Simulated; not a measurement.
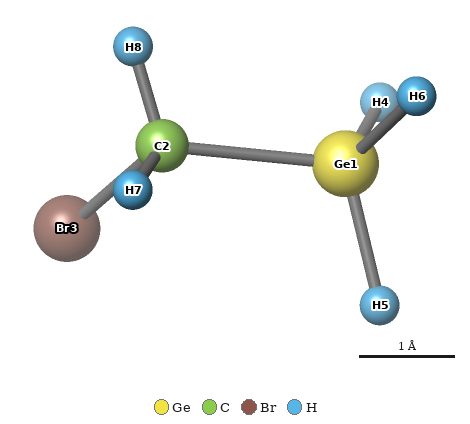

The structure as given in the input (ball-and-stick view, seen at a tilt; atoms are numbered from 1 in the order of the input). Sticks mark near contacts. Bond lengths as drawn: Br–C 1.94 Å, C–Ge 1.96 Å, C–H 1.09 Å and Ge–H 1.53 to 1.54 Å.

**Molecular dynamics, with input and output: CH$_{5}$BrGe (part 1 of 2)**

- system: CH$_{5}$BrGe, SMILES [GeH3][CH2]Br
- method: RKS BLYP/def2-SVP

The geometry comes from this level: PBE0-D4/def2-TZVP. Figures and captions count atoms from 1; the log counts them from 0 in places.

## Input file
```yaml
crystal:
  periodic: [false, false, false]
  atoms:
    - {symbol: Ge, position_ang: [-0.568749, 0.625859, -0.492719]}
    - {symbol: C, position_ang: [0.499424, -0.563269, 0.646663]}
    - {symbol: Br, position_ang: [1.687275, -1.657766, -0.430982]}
    - {symbol: H, position_ang: [-1.405459, -0.224764, -1.456328]}
    - {symbol: H, position_ang: [0.374711, 1.547250, -1.275786]}
    - {symbol: H, position_ang: [-1.495864, 1.465840, 0.405725]}
    - {symbol: H, position_ang: [1.129058, -0.002446, 1.334227]}
    - {symbol: H, position_ang: [-0.128196, -1.247805, 1.213401]}
basis:
  gaussian: {orbitals: def2-SVP}
hamiltonian: {xc: {name: BLYP}}
md: {timestep: 0.5 fs, n_steps: 30, ensemble: nvt_langevin, temperature: 500, initial_velocities: maxwell_boltzmann, friction: 0.01, seed: 945}
```

Machine: 4 threads of Arm Neoverse V2, 23 GiB of memory available, shared host.

Launched with:
```bash
dft run in.yaml --threads 4 --pin off --events-out ev --progress --plain --max-ram 10444MiB
```

## What the program printed
```
Functional definition: BLYP
  name "BLYP"
  cite "Becke, Phys. Rev. A 38, 3098 (1988) doi:10.1103/PhysRevA.38.3098"
  cite "Lee, Yang & Parr, Phys. Rev. B 37, 785 (1988) doi:10.1103/PhysRevB.37.785"
  parameter beta = 0.0042
  parameter a = 0.04918
  parameter b = 0.132
  parameter c = 0.2533
  parameter d = 0.349
  exchange = b88_x(beta = beta)
  correlation = lyp_c(a = a, b = b, c = c, d = d)
1144 factors; their error is unknown
mean field evaluation 1: about -127660.9938 eV, gradient 5.5e1 eV
mean field evaluation 2: about -127646.7626 eV, gradient 8.5e1 eV
mean field evaluation 4: about -127667.5641 eV, gradient 4.8e0 eV
mean field evaluation 8: about -127667.5977 eV, gradient 2.1e-1 eV
mean field evaluation 16: about -127667.5032 eV, gradient 6.2e-5 eV
mean field -127667.50321942 eV, -4691.6942071719 hartree, gradient 6.2e-5 eV, S^2 0.000000; 0 other end points of the search recorded, 0 dependent functions left out
the calculation of the forces begins
reference -127667.50356476 eV, -4691.6942198631 hartree; 39, 39 occupied and 64, 64 virtual orbitals, 1144 factors
md step     0: t =     0.00 fs  T =   437.5 K  F+E_penalty+E_count = -127667.50321942 eV  E_kin = 0.452410 eV  (26 SCF iters)
these checks for a lower state are left out or cut short: starts, cluster_reference, orbital_swaps, neighbouring_geometries, increment
1144 factors; their error is unknown
mean field -127667.48855886 eV, -4691.6936684062 hartree, gradient 1.3e-5 eV, S^2 0.000000; 0 other end points of the search recorded, 0 dependent functions left out
the calculation of the forces begins
reference -127667.48890383 eV, -4691.6936810838 hartree; 39, 39 occupied and 64, 64 virtual orbitals, 1144 factors
md step     1: t =     0.50 fs  T =   452.2 K  F+E_penalty+E_count = -127667.48855886 eV  E_kin = 0.467647 eV  (29 SCF iters)
[... from here on the SCF iterations and repeated set-up lines of each step are left out, up to the last step ...]
md step     2: t =     1.00 fs  T =   414.4 K  F+E_penalty+E_count = -127667.46344699 eV  E_kin = 0.428472 eV  (28 SCF iters)
md step     3: t =     1.50 fs  T =   363.9 K  F+E_penalty+E_count = -127667.43395422 eV  E_kin = 0.376347 eV  (29 SCF iters)
md step     4: t =     2.00 fs  T =   350.2 K  F+E_penalty+E_count = -127667.40632310 eV  E_kin = 0.362177 eV  (30 SCF iters)
md step     5: t =     2.50 fs  T =   337.3 K  F+E_penalty+E_count = -127667.38156539 eV  E_kin = 0.348812 eV  (29 SCF iters)
md step     6: t =     3.00 fs  T =   340.3 K  F+E_penalty+E_count = -127667.35961093 eV  E_kin = 0.351895 eV  (30 SCF iters)
md step     7: t =     3.50 fs  T =   358.4 K  F+E_penalty+E_count = -127667.34153563 eV  E_kin = 0.370609 eV  (29 SCF iters)
md step     8: t =     4.00 fs  T =   355.7 K  F+E_penalty+E_count = -127667.32812770 eV  E_kin = 0.367806 eV  (29 SCF iters)
md step     9: t =     4.50 fs  T =   343.4 K  F+E_penalty+E_count = -127667.31901433 eV  E_kin = 0.355096 eV  (29 SCF iters)
md step    10: t =     5.00 fs  T =   334.0 K  F+E_penalty+E_count = -127667.31237502 eV  E_kin = 0.345404 eV  (30 SCF iters)
md step    11: t =     5.50 fs  T =   340.4 K  F+E_penalty+E_count = -127667.30720630 eV  E_kin = 0.352049 eV  (29 SCF iters)
md step    12: t =     6.00 fs  T =   352.3 K  F+E_penalty+E_count = -127667.30079028 eV  E_kin = 0.364257 eV  (29 SCF iters)
md step    13: t =     6.50 fs  T =   329.4 K  F+E_penalty+E_count = -127667.29067420 eV  E_kin = 0.340638 eV  (29 SCF iters)
md step    14: t =     7.00 fs  T =   342.6 K  F+E_penalty+E_count = -127667.27619041 eV  E_kin = 0.354286 eV  (28 SCF iters)
md step    15: t =     7.50 fs  T =   334.6 K  F+E_penalty+E_count = -127667.25648022 eV  E_kin = 0.346011 eV  (28 SCF iters)
md step    16: t =     8.00 fs  T =   293.3 K  F+E_penalty+E_count = -127667.23307844 eV  E_kin = 0.303303 eV  (27 SCF iters)
md step    17: t =     8.50 fs  T =   278.1 K  F+E_penalty+E_count = -127667.20974067 eV  E_kin = 0.287611 eV  (29 SCF iters)
md step    18: t =     9.00 fs  T =   261.7 K  F+E_penalty+E_count = -127667.19104870 eV  E_kin = 0.270646 eV  (26 SCF iters)
md step    19: t =     9.50 fs  T =   253.4 K  F+E_penalty+E_count = -127667.18394935 eV  E_kin = 0.262044 eV  (29 SCF iters)
md step    20: t =    10.00 fs  T =   234.5 K  F+E_penalty+E_count = -127667.18833345 eV  E_kin = 0.242492 eV  (28 SCF iters)
md step    21: t =    10.50 fs  T =   249.9 K  F+E_penalty+E_count = -127667.19937224 eV  E_kin = 0.258423 eV  (27 SCF iters)
md step    22: t =    11.00 fs  T =   269.1 K  F+E_penalty+E_count = -127667.21278617 eV  E_kin = 0.278242 eV  (28 SCF iters)
md step    23: t =    11.50 fs  T =   288.1 K  F+E_penalty+E_count = -127667.22450244 eV  E_kin = 0.297872 eV  (29 SCF iters)
md step    24: t =    12.00 fs  T =   302.6 K  F+E_penalty+E_count = -127667.23552659 eV  E_kin = 0.312897 eV  (29 SCF iters)
md step    25: t =    12.50 fs  T =   330.2 K  F+E_penalty+E_count = -127667.25089362 eV  E_kin = 0.341504 eV  (28 SCF iters)
md step    26: t =    13.00 fs  T =   378.7 K  F+E_penalty+E_count = -127667.27241418 eV  E_kin = 0.391607 eV  (29 SCF iters)
md step    27: t =    13.50 fs  T =   387.2 K  F+E_penalty+E_count = -127667.29738555 eV  E_kin = 0.400389 eV  (28 SCF iters)
md step    28: t =    14.00 fs  T =   433.4 K  F+E_penalty+E_count = -127667.32168092 eV  E_kin = 0.448200 eV  (28 SCF iters)
md step    29: t =    14.50 fs  T =   451.6 K  F+E_penalty+E_count = -127667.34160251 eV  E_kin = 0.466999 eV  (27 SCF iters)
these checks for a lower state are left out or cut short: starts, cluster_reference, orbital_swaps, neighbouring_geometries, increment
1144 factors; their error is unknown
mean field -127667.35414475 eV, -4691.6887287787 hartree, gradient 1.4e-5 eV, S^2 0.000000; 0 other end points of the search recorded, 0 dependent functions left out
the calculation of the forces begins
reference -127667.35448405 eV, -4691.6887412479 hartree; 39, 39 occupied and 64, 64 virtual orbitals, 1144 factors
1144 factors; their error is unknown
mean field evaluation 256: about -127667.3541 eV, gradient 1.1e-1 eV
mean field -127667.35414475 eV, -4691.6887287787 hartree, gradient 1.4e-5 eV, S^2 0.000000; 1 other end points of the search recorded, 0 dependent functions left out
the calculation of the forces begins
reference -127667.35448405 eV, -4691.6887412479 hartree; 39, 39 occupied and 64, 64 virtual orbitals, 1144 factors
md step    30: t =    15.00 fs  T =   464.5 K  F+E_penalty+E_count = -127667.35414475 eV  E_kin = 0.480343 eV  (26 SCF iters)
```

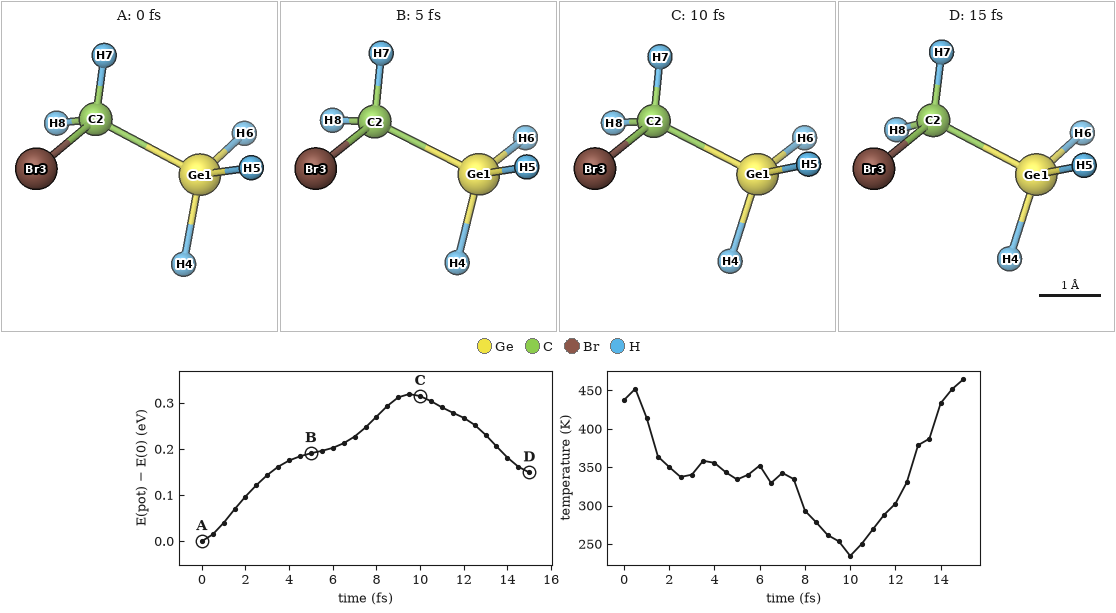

Frames of the molecular dynamics (ball-and-stick, seen at a tilt) above the curves, on which the letters mark them. The trajectory kept here has 31 frames over 15 fs. The temperature starts at 438 K, ranges from 235 to 465 K and averages 326 K over the second half. The potential energy ends 0.149 eV above its first value. After an unweighted best fit of the last frame on the first, the root-mean-square displacement is 0.09 Å, and H4 has moved furthest (0.18 Å).

```
Total energy: -127667.35448405 eV, -4691.6887412479 hartree
Atom 0 at    -0.578007     0.599454    -0.485045 Å, force     0.044378     0.917735     0.043048 eV/Å
Atom 1 at     0.611518    -0.449760     0.627375 Å, force     0.735217     1.082918     1.538004 eV/Å
Atom 2 at     1.688787    -1.641908    -0.415944 Å, force     0.754650    -0.710861    -0.649458 eV/Å
Atom 3 at    -1.453795    -0.463504    -1.098185 Å, force    -0.524773    -0.282562    -0.621684 eV/Å
Atom 4 at     0.348453     1.403472    -1.435127 Å, force    -0.268591     0.020108    -0.185240 eV/Å
Atom 5 at    -1.436847     1.552804     0.412381 Å, force     0.075824    -0.037449    -0.113488 eV/Å
Atom 6 at     1.303232     0.211390     1.263983 Å, force    -0.764099    -0.820870    -0.555504 eV/Å
Atom 7 at    -0.018842    -1.082020     1.256638 Å, force    -0.052606    -0.169018     0.544322 eV/Å
Dipole moment:    -0.149560     0.153556     0.172423 e Å
```

## Trajectory as extended XYZ (Å, eV, eV/Å), 31 frames, from step=0 to step=30
```
8
Properties=species:S:1:pos:R:3:forces:R:3 step=0 time_fs=0.0 energy=-127667.50322 temperature=437.5
Ge   -0.5687    0.6259   -0.4927   -0.1707   0.1800  -0.0782
C     0.4994   -0.5633    0.6467   -0.1121   0.1170  -0.0402
Br    1.6873   -1.6578   -0.4310    0.5480  -0.5104  -0.4339
H    -1.4055   -0.2248   -1.4563   -0.1575  -0.1404  -0.1802
H     0.3747    1.5473   -1.2758    0.1580   0.1730  -0.1487
H    -1.4959    1.4658    0.4057   -0.1884   0.1743   0.1517
H     1.1291   -0.0024    1.3342    0.2798   0.3190   0.3956
H    -0.1282   -1.2478    1.2134   -0.3572  -0.3125   0.3340
8
Properties=species:S:1:pos:R:3:forces:R:3 step=1 time_fs=0.5 energy=-127667.48856 temperature=452.2
Ge   -0.5685    0.6249   -0.4926   -0.4308   0.0496   0.1172
C     0.5031   -0.5622    0.6417    0.2569   0.5193   0.1744
Br    1.6864   -1.6570   -0.4307    0.5989  -0.5530  -0.4903
H    -1.4140   -0.2352   -1.4380   -0.1565  -0.1462  -0.2189
H     0.3651    1.5325   -1.2706    0.3249   0.3485  -0.3105
H    -1.5064    1.4653    0.4028   -0.1168   0.1381   0.1195
H     1.1372    0.0047    1.3375    0.0930   0.1589   0.1379
H    -0.1095   -1.2393    1.2170   -0.5694  -0.5152   0.4708
8
Properties=species:S:1:pos:R:3:forces:R:3 step=2 time_fs=1.0 energy=-127667.46345 temperature=414.4
Ge   -0.5681    0.6238   -0.4925   -0.7095  -0.1028   0.3048
C     0.5068   -0.5609    0.6368    0.5586   0.8491   0.4333
Br    1.6855   -1.6562   -0.4304    0.6476  -0.5936  -0.5434
H    -1.4232   -0.2464   -1.4199   -0.1456  -0.1416  -0.2442
H     0.3549    1.5176   -1.2667    0.5040   0.5328  -0.4835
H    -1.5159    1.4655    0.3993   -0.0503   0.1057   0.0928
H     1.1452    0.0119    1.3419   -0.0859   0.0035  -0.1168
H    -0.0927   -1.2320    1.2225   -0.7189  -0.6530   0.5570
8
Properties=species:S:1:pos:R:3:forces:R:3 step=3 time_fs=1.5 energy=-127667.43395 temperature=363.9
Ge   -0.5678    0.6228   -0.4922   -0.9858  -0.2611   0.4634
C     0.5107   -0.5596    0.6321    0.7495   1.0734   0.7118
Br    1.6849   -1.6555   -0.4300    0.6921  -0.6322  -0.5905
H    -1.4333   -0.2584   -1.4026   -0.1173  -0.1186  -0.2490
H     0.3457    1.5037   -1.2647    0.6681   0.7014  -0.6468
H    -1.5246    1.4661    0.3963    0.0138   0.0753   0.0672
H     1.1523    0.0187    1.3462   -0.2286  -0.1243  -0.3347
H    -0.0791   -1.2256    1.2296   -0.7919  -0.7140   0.5786
8
Properties=species:S:1:pos:R:3:forces:R:3 step=4 time_fs=2.0 energy=-127667.40632 temperature=350.2
Ge   -0.5677    0.6218   -0.4918   -1.2263  -0.3851   0.5751
C     0.5151   -0.5582    0.6274    0.8294   1.1871   1.0322
Br    1.6844   -1.6549   -0.4295    0.7392  -0.6717  -0.6389
H    -1.4439   -0.2709   -1.3861   -0.0758  -0.0815  -0.2415
H     0.3392    1.4923   -1.2647    0.7826   0.8232  -0.7720
H    -1.5332    1.4667    0.3940    0.0800   0.0442   0.0388
H     1.1586    0.0245    1.3504   -0.3405  -0.2270  -0.5208
H    -0.0679   -1.2212    1.2375   -0.7886  -0.6892   0.5271
8
Properties=species:S:1:pos:R:3:forces:R:3 step=5 time_fs=2.5 energy=-127667.38157 temperature=337.3
Ge   -0.5675    0.6208   -0.4913   -1.4190  -0.4672   0.6356
C     0.5194   -0.5567    0.6225    0.8433   1.2180   1.3905
Br    1.6840   -1.6545   -0.4288    0.7898  -0.7109  -0.6912
H    -1.4548   -0.2837   -1.3696   -0.0278  -0.0368  -0.2308
H     0.3355    1.4836   -1.2666    0.8431   0.8905  -0.8529
H    -1.5409    1.4677    0.3917    0.1412   0.0173   0.0143
H     1.1644    0.0301    1.3540   -0.4322  -0.3124  -0.6855
H    -0.0566   -1.2193    1.2467   -0.7385  -0.5985   0.4199
8
Properties=species:S:1:pos:R:3:forces:R:3 step=6 time_fs=3.0 energy=-127667.35961 temperature=340.3
Ge   -0.5675    0.6199   -0.4909   -1.5532  -0.5164   0.6629
C     0.5237   -0.5550    0.6178    0.7917   1.1787   1.7718
Br    1.6836   -1.6540   -0.4281    0.8426  -0.7495  -0.7441
H    -1.4655   -0.2967   -1.3520    0.0152   0.0054  -0.2271
H     0.3333    1.4771   -1.2705    0.8615   0.9130  -0.8976
H    -1.5465    1.4698    0.3888    0.1897  -0.0012  -0.0004
H     1.1690    0.0350    1.3574   -0.4943  -0.3743  -0.8252
H    -0.0452   -1.2193    1.2579   -0.6532  -0.4557   0.2598
8
Properties=species:S:1:pos:R:3:forces:R:3 step=7 time_fs=3.5 energy=-127667.34154 temperature=358.4
Ge   -0.5676    0.6190   -0.4907   -1.6187  -0.5256   0.6623
C     0.5289   -0.5533    0.6135    0.6551   1.0740   2.1560
Br    1.6832   -1.6535   -0.4273    0.8994  -0.7898  -0.7972
H    -1.4756   -0.3095   -1.3332    0.0507   0.0403  -0.2335
H     0.3334    1.4724   -1.2761    0.8338   0.8903  -0.9038
H    -1.5509    1.4724    0.3851    0.2293  -0.0135  -0.0083
H     1.1718    0.0383    1.3609   -0.5106  -0.4000  -0.9283
H    -0.0346   -1.2201    1.2705   -0.5389  -0.2757   0.0529
8
Properties=species:S:1:pos:R:3:forces:R:3 step=8 time_fs=4.0 energy=-127667.32813 temperature=355.7
Ge   -0.5676    0.6182   -0.4904   -1.6333  -0.5058   0.6092
C     0.5347   -0.5511    0.6097    0.4599   0.9211   2.5036
Br    1.6829   -1.6531   -0.4265    0.9547  -0.8284  -0.8467
H    -1.4854   -0.3226   -1.3154    0.0935   0.0828  -0.2321
H     0.3366    1.4682   -1.2841    0.7579   0.8240  -0.8673
H    -1.5547    1.4754    0.3806    0.2632  -0.0198  -0.0120
H     1.1729    0.0404    1.3631   -0.4791  -0.3865  -0.9837
H    -0.0250   -1.2208    1.2836   -0.4169  -0.0874  -0.1711
8
Properties=species:S:1:pos:R:3:forces:R:3 step=9 time_fs=4.5 energy=-127667.31901 temperature=343.4
Ge   -0.5677    0.6173   -0.4901   -1.6187  -0.4542   0.5086
C     0.5406   -0.5482    0.6061    0.2244   0.7232   2.7826
Br    1.6828   -1.6525   -0.4258    1.0047  -0.8634  -0.8911
H    -1.4944   -0.3361   -1.2995    0.1436   0.1339  -0.2203
H     0.3417    1.4648   -1.2947    0.6431   0.7241  -0.7937
H    -1.5590    1.4787    0.3759    0.2997  -0.0285  -0.0194
H     1.1723    0.0406    1.3629   -0.3970  -0.3257  -0.9771
H    -0.0171   -1.2209    1.2956   -0.2998   0.0906  -0.3895
```

Time and hardware: the run behind this (8 atoms in its input) needed 25 s of wall time on 4 threads of Arm Neoverse V2. The machine was shared with other jobs. The program was a development build.
